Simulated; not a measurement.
# Si₂ (triplet): PBE0, B3LYP over a scan of the distance Si1–Si2, cc-pVDZ

Aim: run Si₂ (triplet) with these functionals over a scan of the distance Si1–Si2, and hold them against the top wave-function level at the same points.

Program: an electronic-structure code, Gaussian basis. Level of theory: cc-pVDZ, all electrons in the functionals. These are calculated values, not measurements.

Plan: PBE0, B3LYP, at 1.809 Å; 2.044 Å; 2.255 Å; 2.533 Å; 2.735 Å; 3.152 Å; 3.668 Å; 4.201 Å; 5.074 Å; 6.168 Å; 7.578 Å.

24 further runs of the same task are left out: 1 for a mislabelled method, 20 that didn't finish, 3 set aside as unsound or not needed.

### Step 1. The geometry

The geometry derives from a PBE0/def2-TZVP stationary point (not a proven minimum). One bond is set to the value named and the two fragments are kept rigid.

2 atoms, charge 0, spin multiplicity 3.

Atoms are counted from 1 here; the program's logs count them from 0.

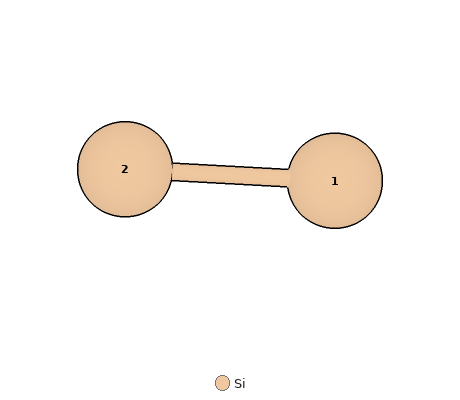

The structure; silicon light orange; atoms are numbered from 1 in the order of the file.

No dispersion term is added. B3LYP takes the VWN-RPA correlation.

The geometry shown and the zero of energy belong to the point 2.255 Å. The yardstick, UCCSDT(Q), and other wave-function levels (R restricted, U unrestricted, valence and pair active spaces) come from earlier runs.

### Step 2. PBE0, 1.809 Å

in.yaml reads:

```yaml
crystal:
  periodic: [false, false, false]
  atoms:
    - {symbol: Si, position_ang: [0.000000, 0.000000, 0.000000]}
    - {symbol: Si, position_ang: [0.000000, 0.000000, 1.809000]}
basis:
  gaussian: {orbitals: cc-pVDZ}
magnetization: {spin_polarized: true, initial_magnetization: 2}
hamiltonian: {xc: {name: PBE0}}
output: {forces: true, orbitals: {seedname: orbitals}}
```

On the command line:

```bash
dft run in.yaml --threads 1 --pin off --events-out ev --progress --plain --max-ram 2393MiB
```

Standard output:

```text
Functional definition: PBE0
  name "PBE0"
  cite "Adamo & Barone, J. Chem. Phys. 110, 6158 (1999) doi:10.1063/1.478522"
  cite "Perdew, Burke & Ernzerhof, Phys. Rev. Lett. 77, 3865 (1996) doi:10.1103/PhysRevLett.77.3865"
  parent pbe
  parameter a = 0.25
  parameter kappa = 0.804
  parameter beta = 0.06672455060314922
  exchange = (1 - a)*pbe_x(kappa = kappa, mu = beta*pi^2/3) + a*exact_x
  correlation = pbe_c(beta = beta)
370 factors; integrals over basis functions are off by at most 1.2e-3 eV
mean field evaluation 1: about -15742.2570 eV, gradient 8.0e0 eV
mean field evaluation 2: about -15742.5748 eV, gradient 5.8e0 eV
mean field evaluation 4: about -15742.8823 eV, gradient 2.4e-1 eV
mean field evaluation 8: about -15742.9597 eV, gradient 1.2e-2 eV
mean field evaluation 16: about -15742.4297 eV, gradient 3.0e0 eV
mean field -15742.95969561 eV, -578.5430978525 hartree, gradient 4.2e-6 eV, S^2 2.004440; 1 other end points of the search recorded, 0 dependent functions left out
the calculation of the forces begins
reference -15742.95971513 eV, -578.5430985695 hartree; 15, 13 occupied and 21, 23 virtual orbitals, 370 factors
Total energy: -15742.95971513 eV, -578.5430985695 hartree
Atom 0 at     0.000000     0.000000     0.000000 Å, force    -0.000000     0.000000   -12.445821 eV/Å
Atom 1 at     0.000000     0.000000     1.809000 Å, force     0.000000    -0.000000    12.445821 eV/Å
Dipole moment:     0.000000    -0.000000     0.000000 e Å
```

Wall time 1.1 s (1 thread of Arm Neoverse V1, shared host).

From the report: ⟨S²⟩ of the determinant 2.004 (pure triplet: 2.00).

The fields below are evaluated on a grid from the run's orbitals.

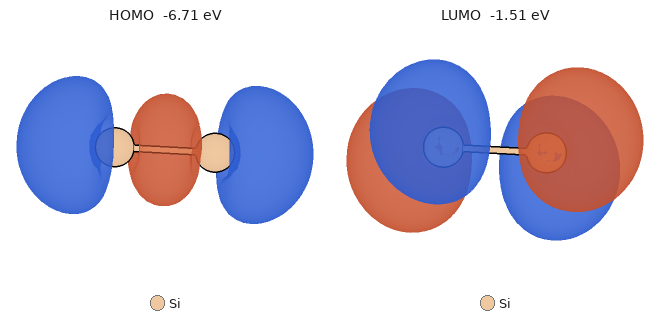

PBE0/cc-pVDZ orbitals (alpha spin) near the gap, drawn at the value that encloses 70 % of each; the two colours are the two signs.

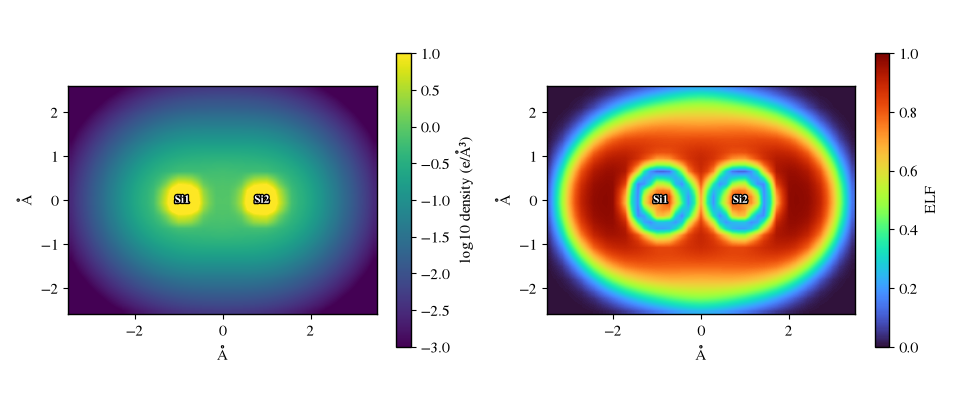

Density (left) and ELF (right) in a plane through or near 2 of the atoms.

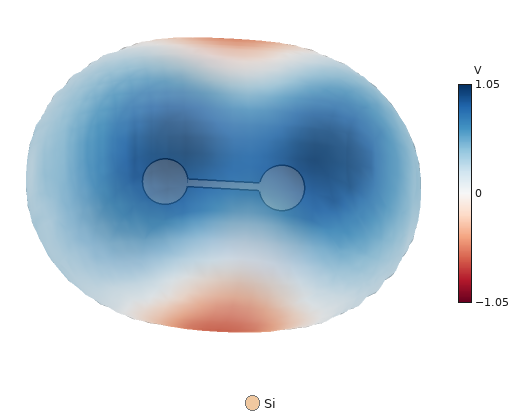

Electrostatic potential on the surface of density 0.002 e/bohr³; red is low, blue high. It runs from -0.57 to 1.05 V.

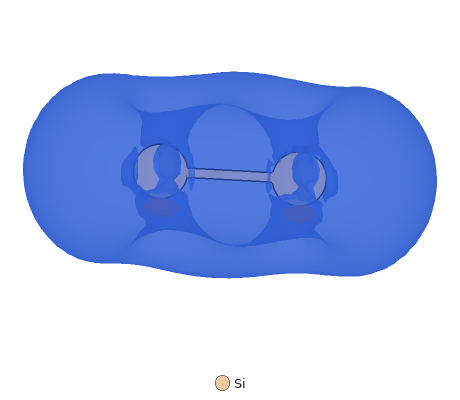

Spin density at ±0.02 e/Å³ (alpha excess blue, beta excess red).

### Step 3. PBE0, 2.044 Å

in.yaml reads:

```yaml
crystal:
  periodic: [false, false, false]
  atoms:
    - {symbol: Si, position_ang: [0.000000, 0.000000, 0.000000]}
    - {symbol: Si, position_ang: [0.000000, 0.000000, 2.044000]}
basis:
  gaussian: {orbitals: cc-pVDZ}
magnetization: {spin_polarized: true, initial_magnetization: 2}
hamiltonian: {xc: {name: PBE0}}
output: {orbitals: {seedname: orbitals}}
```

Launched as before.

Standard output:

```text
Functional definition: PBE0
  name "PBE0"
  cite "Adamo & Barone, J. Chem. Phys. 110, 6158 (1999) doi:10.1063/1.478522"
  cite "Perdew, Burke & Ernzerhof, Phys. Rev. Lett. 77, 3865 (1996) doi:10.1103/PhysRevLett.77.3865"
  parent pbe
  parameter a = 0.25
  parameter kappa = 0.804
  parameter beta = 0.06672455060314922
  exchange = (1 - a)*pbe_x(kappa = kappa, mu = beta*pi^2/3) + a*exact_x
  correlation = pbe_c(beta = beta)
370 factors; integrals over basis functions are off by at most 9.9e-4 eV
mean field evaluation 1: about -15744.0552 eV, gradient 6.7e0 eV
mean field evaluation 2: about -15744.2759 eV, gradient 4.9e0 eV
mean field evaluation 4: about -15744.5024 eV, gradient 2.6e-1 eV
mean field evaluation 8: about -15744.5630 eV, gradient 1.2e-2 eV
mean field evaluation 16: about -15744.5630 eV, gradient 3.8e-6 eV
mean field -15744.56299473 eV, -578.6020180083 hartree, gradient 3.8e-6 eV, S^2 2.005169; 2 other end points of the search recorded, 0 dependent functions left out
reference -15744.56301439 eV, -578.6020187306 hartree; 15, 13 occupied and 21, 23 virtual orbitals, 370 factors
Total energy: -15744.56301439 eV, -578.6020187306 hartree
```

It took 1.8 s on 1 thread of Arm Neoverse V1, shared host.

From the report: ⟨S²⟩ of the determinant 2.005 (pure triplet: 2.00).

### Step 4. PBE0, 2.255 Å

in.yaml reads:

```yaml
crystal:
  periodic: [false, false, false]
  atoms:
    - {symbol: Si, position_ang: [0.000000, 0.000000, 0.000000]}
    - {symbol: Si, position_ang: [0.000000, 0.000000, 2.254714]}
basis:
  gaussian: {orbitals: cc-pVDZ}
magnetization: {spin_polarized: true, initial_magnetization: 2}
hamiltonian: {xc: {name: PBE0}}
output: {forces: true, orbitals: {seedname: orbitals}}
```

Same command.

Standard output, shortened:

```text
Functional definition: PBE0
  name "PBE0"
  cite "Adamo & Barone, J. Chem. Phys. 110, 6158 (1999) doi:10.1063/1.478522"
  cite "Perdew, Burke & Ernzerhof, Phys. Rev. Lett. 77, 3865 (1996) doi:10.1103/PhysRevLett.77.3865"
  parent pbe
[...]
370 factors; integrals over basis functions are off by at most 9.1e-4 eV
[...]
mean field -15744.86019266 eV, -578.6129398306 hartree, gradient 2.4e-6 eV, S^2 2.006481; 2 other end points of the search recorded, 0 dependent functions left out
[...]
reference -15744.86021324 eV, -578.6129405871 hartree; 15, 13 occupied and 21, 23 virtual orbitals, 370 factors
Total energy: -15744.86021324 eV, -578.6129405871 hartree
Atom 0 at     0.000000     0.000000     0.000000 Å, force    -0.000000     0.000000    -0.252946 eV/Å
Atom 1 at     0.000000     0.000000     2.254714 Å, force    -0.000000     0.000000     0.252946 eV/Å
Dipole moment:     0.000000     0.000000    -0.000000 e Å
```

Wall time 1.8 s (1 thread of Arm Neoverse V1, shared host).

From the report: ⟨S²⟩ of the determinant 2.006 (pure triplet: 2.00).

### Step 5. PBE0, 2.533 Å

in.yaml reads:

```yaml
crystal:
  periodic: [false, false, false]
  atoms:
    - {symbol: Si, position_ang: [0.000000, 0.000000, 0.000000]}
    - {symbol: Si, position_ang: [0.000000, 0.000000, 2.533000]}
basis:
  gaussian: {orbitals: cc-pVDZ}
magnetization: {spin_polarized: true, initial_magnetization: 2}
hamiltonian: {xc: {name: PBE0}}
output: {orbitals: {seedname: orbitals}}
```

Launched as before.

Standard output:

```text
Functional definition: PBE0
  name "PBE0"
  cite "Adamo & Barone, J. Chem. Phys. 110, 6158 (1999) doi:10.1063/1.478522"
  cite "Perdew, Burke & Ernzerhof, Phys. Rev. Lett. 77, 3865 (1996) doi:10.1103/PhysRevLett.77.3865"
  parent pbe
  parameter a = 0.25
  parameter kappa = 0.804
  parameter beta = 0.06672455060314922
  exchange = (1 - a)*pbe_x(kappa = kappa, mu = beta*pi^2/3) + a*exact_x
  correlation = pbe_c(beta = beta)
370 factors; integrals over basis functions are off by at most 1.3e-3 eV
mean field evaluation 1: about -15744.3747 eV, gradient 3.2e0 eV
mean field evaluation 2: about -15744.4791 eV, gradient 1.4e0 eV
mean field evaluation 4: about -15744.5290 eV, gradient 2.6e-1 eV
mean field evaluation 8: about -15744.5303 eV, gradient 2.6e-3 eV
mean field evaluation 16: about -15744.4437 eV, gradient 7.5e-1 eV
mean field -15744.53031535 eV, -578.6008170633 hartree, gradient 2.0e-5 eV, S^2 2.006024; 3 other end points of the search recorded, 0 dependent functions left out
reference -15744.53033631 eV, -578.6008178335 hartree; 15, 13 occupied and 21, 23 virtual orbitals, 370 factors
Total energy: -15744.53033631 eV, -578.6008178335 hartree
```

It took 1.3 s on 1 thread of Arm Neoverse V1, shared host.

From the report: ⟨S²⟩ of the determinant 2.006 (pure triplet: 2.00).

From 2.255 Å: +31.8 kJ/mol.

### Step 6. PBE0, 2.735 Å

Changes to in.yaml since step 5:

```diff
@@ -4,3 +4,3 @@
     - {symbol: Si, position_ang: [0.000000, 0.000000, 0.000000]}
-    - {symbol: Si, position_ang: [0.000000, 0.000000, 2.533000]}
+    - {symbol: Si, position_ang: [0.000000, 0.000000, 2.735000]}
 basis:
```

Launched as before.

Standard output:

```text
Functional definition: PBE0
  name "PBE0"
  cite "Adamo & Barone, J. Chem. Phys. 110, 6158 (1999) doi:10.1063/1.478522"
  cite "Perdew, Burke & Ernzerhof, Phys. Rev. Lett. 77, 3865 (1996) doi:10.1103/PhysRevLett.77.3865"
  parent pbe
  parameter a = 0.25
  parameter kappa = 0.804
  parameter beta = 0.06672455060314922
  exchange = (1 - a)*pbe_x(kappa = kappa, mu = beta*pi^2/3) + a*exact_x
  correlation = pbe_c(beta = beta)
370 factors; integrals over basis functions are off by at most 1.3e-3 eV
mean field evaluation 1: about -15743.8955 eV, gradient 2.8e0 eV
mean field evaluation 2: about -15743.9833 eV, gradient 1.2e0 eV
mean field evaluation 4: about -15744.0184 eV, gradient 2.5e-1 eV
mean field evaluation 8: about -15744.0196 eV, gradient 2.8e-3 eV
mean field evaluation 16: about -15743.4963 eV, gradient 2.1e0 eV
mean field -15744.01961068 eV, -578.5820490125 hartree, gradient 1.9e-5 eV, S^2 2.005521; 3 other end points of the search recorded, 0 dependent functions left out
reference -15744.01963190 eV, -578.5820497925 hartree; 15, 13 occupied and 21, 23 virtual orbitals, 370 factors
Total energy: -15744.01963190 eV, -578.5820497925 hartree
```

It took 1.2 s on 1 thread of Arm Neoverse V1, shared host.

From the report: ⟨S²⟩ of the determinant 2.006 (pure triplet: 2.00).

From 2.255 Å: +81.1 kJ/mol.

### Step 7. PBE0, 3.152 Å

Changes to in.yaml since step 6:

```diff
@@ -4,3 +4,3 @@
     - {symbol: Si, position_ang: [0.000000, 0.000000, 0.000000]}
-    - {symbol: Si, position_ang: [0.000000, 0.000000, 2.735000]}
+    - {symbol: Si, position_ang: [0.000000, 0.000000, 3.152000]}
 basis:
```

Same command.

Standard output, shortened:

```text
Functional definition: PBE0
  name "PBE0"
  cite "Adamo & Barone, J. Chem. Phys. 110, 6158 (1999) doi:10.1063/1.478522"
  cite "Perdew, Burke & Ernzerhof, Phys. Rev. Lett. 77, 3865 (1996) doi:10.1103/PhysRevLett.77.3865"
  parent pbe
[...]
370 factors; integrals over basis functions are off by at most 1.1e-3 eV
[...]
mean field -15742.85248063 eV, -578.5391577745 hartree, gradient 5.6e-6 eV, S^2 2.006205; 5 other end points of the search recorded, 0 dependent functions left out
reference -15742.85250155 eV, -578.5391585433 hartree; 15, 13 occupied and 21, 23 virtual orbitals, 370 factors
Total energy: -15742.85250155 eV, -578.5391585433 hartree
```

It took 3.4 s on 1 thread of Arm Neoverse V1, shared host.

From the report: ⟨S²⟩ of the determinant 2.006 (pure triplet: 2.00).

From 2.255 Å: +193.7 kJ/mol.

### Step 8. PBE0, 3.668 Å

in.yaml reads:

```yaml
crystal:
  periodic: [false, false, false]
  atoms:
    - {symbol: Si, position_ang: [0.000000, 0.000000, 0.000000]}
    - {symbol: Si, position_ang: [0.000000, 0.000000, 3.668000]}
basis:
  gaussian: {orbitals: cc-pVDZ}
magnetization: {spin_polarized: true, initial_magnetization: 2}
hamiltonian: {xc: {name: PBE0}}
output: {forces: true, orbitals: {seedname: orbitals}}
```

The command is unchanged.

Standard output, shortened:

```text
Functional definition: PBE0
  name "PBE0"
  cite "Adamo & Barone, J. Chem. Phys. 110, 6158 (1999) doi:10.1063/1.478522"
  cite "Perdew, Burke & Ernzerhof, Phys. Rev. Lett. 77, 3865 (1996) doi:10.1103/PhysRevLett.77.3865"
  parent pbe
[...]
372 factors; integrals over basis functions are off by at most 5.3e-4 eV
[...]
mean field -15741.91526199 eV, -578.5047156246 hartree, gradient 1.6e-6 eV, S^2 2.970753; 33 other end points of the search recorded, 0 dependent functions left out
[...]
reference -15741.91528381 eV, -578.5047164266 hartree; 15, 13 occupied and 21, 23 virtual orbitals, 372 factors
Total energy: -15741.91528381 eV, -578.5047164266 hartree
Atom 0 at     0.000000     0.000000     0.000000 Å, force    -0.000000     0.000000     1.064016 eV/Å
Atom 1 at     0.000000     0.000000     3.668000 Å, force     0.000000    -0.000000    -1.064016 eV/Å
Dipole moment:    -0.000000    -0.000000    -0.282122 e Å
```

Run time: 25 s. Hardware: 1 thread of Arm Neoverse V1, shared host.

From the report: ⟨S²⟩ of the determinant 2.971 (pure triplet: 2.00). The determinant is far from a pure spin state, so its energy mixes those of several spin states (harmless only where they are near-degenerate, as at dissociation).

From 2.255 Å: +284.1 kJ/mol.

### Step 9. PBE0, 4.201 Å

in.yaml reads:

```yaml
crystal:
  periodic: [false, false, false]
  atoms:
    - {symbol: Si, position_ang: [0.000000, 0.000000, 0.000000]}
    - {symbol: Si, position_ang: [0.000000, 0.000000, 4.201000]}
basis:
  gaussian: {orbitals: cc-pVDZ}
magnetization: {spin_polarized: true, initial_magnetization: 2}
hamiltonian: {xc: {name: PBE0}}
output: {orbitals: {seedname: orbitals}}
```

Launched as before.

Standard output, shortened:

```text
Functional definition: PBE0
  name "PBE0"
  cite "Adamo & Barone, J. Chem. Phys. 110, 6158 (1999) doi:10.1063/1.478522"
  cite "Perdew, Burke & Ernzerhof, Phys. Rev. Lett. 77, 3865 (1996) doi:10.1103/PhysRevLett.77.3865"
  parent pbe
[...]
372 factors; integrals over basis functions are off by at most 2.1e-4 eV
[...]
mean field -15741.56438985 eV, -578.4918213113 hartree, gradient 9.0e-7 eV, S^2 3.004883; 43 other end points of the search recorded, 0 dependent functions left out
reference -15741.56441221 eV, -578.4918221332 hartree; 15, 13 occupied and 21, 23 virtual orbitals, 372 factors
Total energy: -15741.56441221 eV, -578.4918221332 hartree
```

Wall time 44 s (1 thread of Arm Neoverse V1, shared host).

From the report: ⟨S²⟩ of the determinant 3.005 (pure triplet: 2.00). The determinant is far from a pure spin state, so its energy mixes those of several spin states (harmless only where they are near-degenerate, as at dissociation).

From 2.255 Å: +318.0 kJ/mol.

### Step 10. PBE0, 5.074 Å

in.yaml reads:

```yaml
crystal:
  periodic: [false, false, false]
  atoms:
    - {symbol: Si, position_ang: [0.000000, 0.000000, 0.000000]}
    - {symbol: Si, position_ang: [0.000000, 0.000000, 5.074000]}
basis:
  gaussian: {orbitals: cc-pVDZ}
magnetization: {spin_polarized: true, initial_magnetization: 2}
hamiltonian: {xc: {name: PBE0}}
output: {forces: true, orbitals: {seedname: orbitals}}
```

The command is unchanged.

Standard output, shortened:

```text
Functional definition: PBE0
  name "PBE0"
  cite "Adamo & Barone, J. Chem. Phys. 110, 6158 (1999) doi:10.1063/1.478522"
  cite "Perdew, Burke & Ernzerhof, Phys. Rev. Lett. 77, 3865 (1996) doi:10.1103/PhysRevLett.77.3865"
  parent pbe
[...]
373 factors; integrals over basis functions are off by at most 9.5e-5 eV
[...]
mean field -15741.39856694 eV, -578.4857274319 hartree, gradient 1.7e-9 eV, S^2 3.015960; 25 other end points of the search recorded, 0 dependent functions left out
[...]
reference -15741.39859083 eV, -578.4857283097 hartree; 15, 13 occupied and 21, 23 virtual orbitals, 373 factors
Total energy: -15741.39859083 eV, -578.4857283097 hartree
Atom 0 at     0.000000     0.000000     0.000000 Å, force    -0.000000     0.000000     0.078406 eV/Å
Atom 1 at     0.000000     0.000000     5.074000 Å, force     0.000000     0.000000    -0.078406 eV/Å
Dipole moment:    -0.000000     0.000000     0.129153 e Å
```

It took 43 s on 1 thread of Arm Neoverse V1, shared host.

From the report: ⟨S²⟩ of the determinant 3.016 (pure triplet: 2.00). The determinant is far from a pure spin state, so its energy mixes those of several spin states (harmless only where they are near-degenerate, as at dissociation).

From 2.255 Å: +334.0 kJ/mol.

### Step 11. PBE0, 6.168 Å

in.yaml reads:

```yaml
crystal:
  periodic: [false, false, false]
  atoms:
    - {symbol: Si, position_ang: [0.000000, 0.000000, 0.000000]}
    - {symbol: Si, position_ang: [0.000000, 0.000000, 6.168000]}
basis:
  gaussian: {orbitals: cc-pVDZ}
magnetization: {spin_polarized: true, initial_magnetization: 2}
hamiltonian: {xc: {name: PBE0}}
output: {orbitals: {seedname: orbitals}}
```

Same command.

Standard output, shortened:

```text
Functional definition: PBE0
  name "PBE0"
  cite "Adamo & Barone, J. Chem. Phys. 110, 6158 (1999) doi:10.1063/1.478522"
  cite "Perdew, Burke & Ernzerhof, Phys. Rev. Lett. 77, 3865 (1996) doi:10.1103/PhysRevLett.77.3865"
  parent pbe
[...]
370 factors; integrals over basis functions are off by at most 2.1e-4 eV
[...]
mean field -15741.36041233 eV, -578.4843252757 hartree, gradient 7.8e-6 eV, S^2 3.017083; 23 other end points of the search recorded, 0 dependent functions left out
reference -15741.36043773 eV, -578.4843262094 hartree; 15, 13 occupied and 21, 23 virtual orbitals, 370 factors
Total energy: -15741.36043773 eV, -578.4843262094 hartree
```

It took 43 s on 1 thread of Arm Neoverse V1, shared host.

From the report: ⟨S²⟩ of the determinant 3.017 (pure triplet: 2.00). The determinant is far from a pure spin state, so its energy mixes those of several spin states (harmless only where they are near-degenerate, as at dissociation).

From 2.255 Å: +337.7 kJ/mol.

Orbitals, density, ELF and potential are computed afterwards from the orbital file.

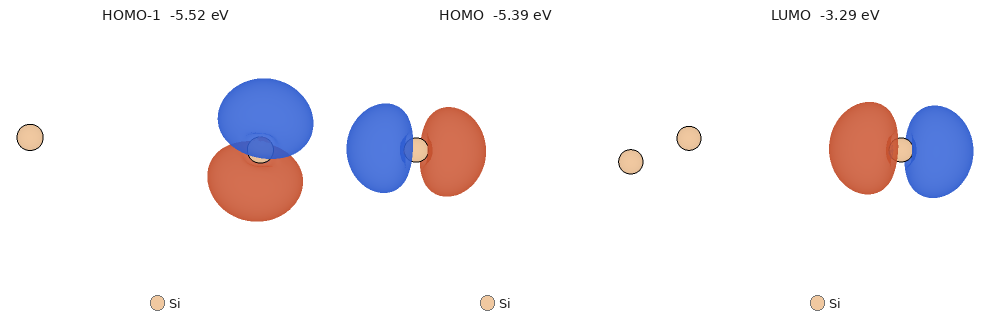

PBE0/cc-pVDZ orbitals (alpha spin) near the gap, drawn at the value that encloses 70 % of each; the two colours are the two signs.

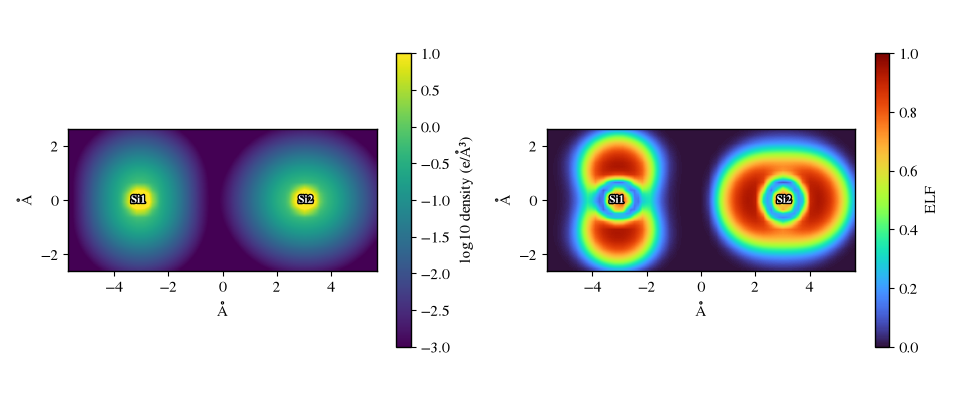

Density (left) and ELF (right) in a plane through or near 2 of the atoms.

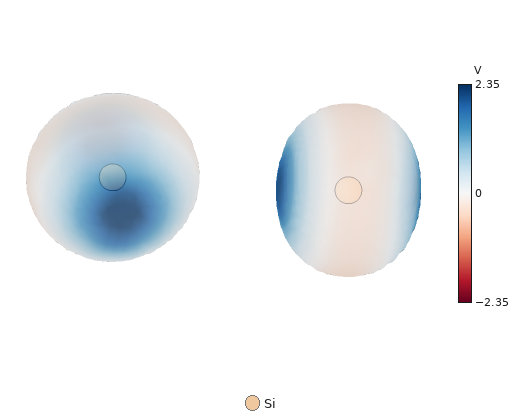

The potential that a unit positive charge feels on the 0.002 e/bohr³ surface, from -0.30 to 2.35 V.

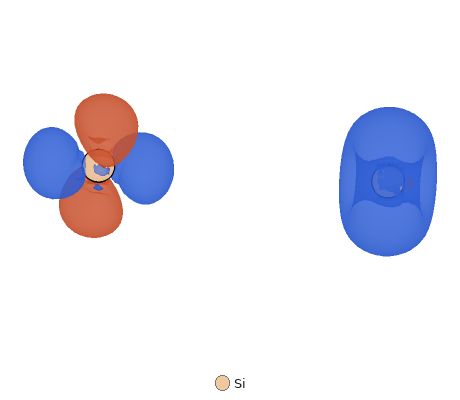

Spin density at ±0.06 e/Å³ (alpha excess blue, beta excess red).

(Part 1 of 2 ends here.)
